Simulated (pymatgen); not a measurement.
# KCd₄As₃ seen with X-rays and with neutrons

KCd₄As₃ (space group R3̄m, No. 166); a = 4.471 Å and c = 35.910 Å. Both patterns were computed from this one structure by kinematic theory, for Cu Kα₁ radiation (1.5406 Å) and neutrons of 1 Å (nuclear scattering alone). The axis Q = 4π sin θ/λ doesn’t depend on the wavelength, so lines of the same planes stand at the same place.

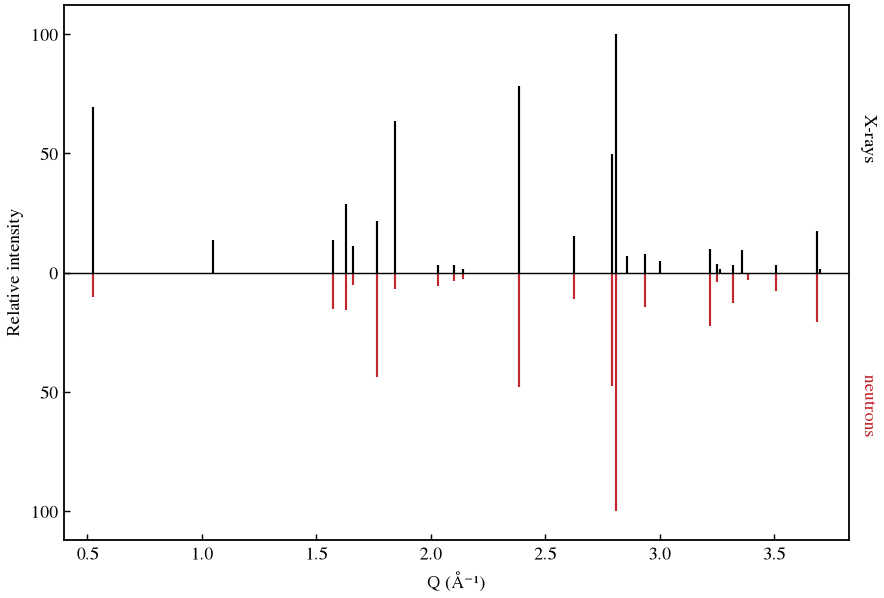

(110), at d = 2.236 Å, is the strongest line with both in the range shown. (003) goes from 70 % with X-rays to 10 % with neutrons. X-rays scatter from electrons, so Cd with 48 of them outweighs K with 19, and the atoms' scattering falls off towards high Q. Neutrons scatter from nuclei, without such a fall-off, and with scattering lengths that have nothing to do with the number of electrons: 4.9 fm for Cd, 6.6 fm for As and 3.7 fm for K. The X-ray pattern was computed with B factors of 1.3 to 1.6 Å², the neutron pattern with the atoms at rest. Both patterns are scaled to their strongest line in the range shown, and some weak lines are left out.

What the underlying runs cost (pymatgen, KCd4As3), all on 1 thread of Arm Neoverse V1, shared host:

| run | wall time |
| --- | --- |
| X-ray powder pattern | 1.6 s |
| neutron powder pattern | 1.6 s |
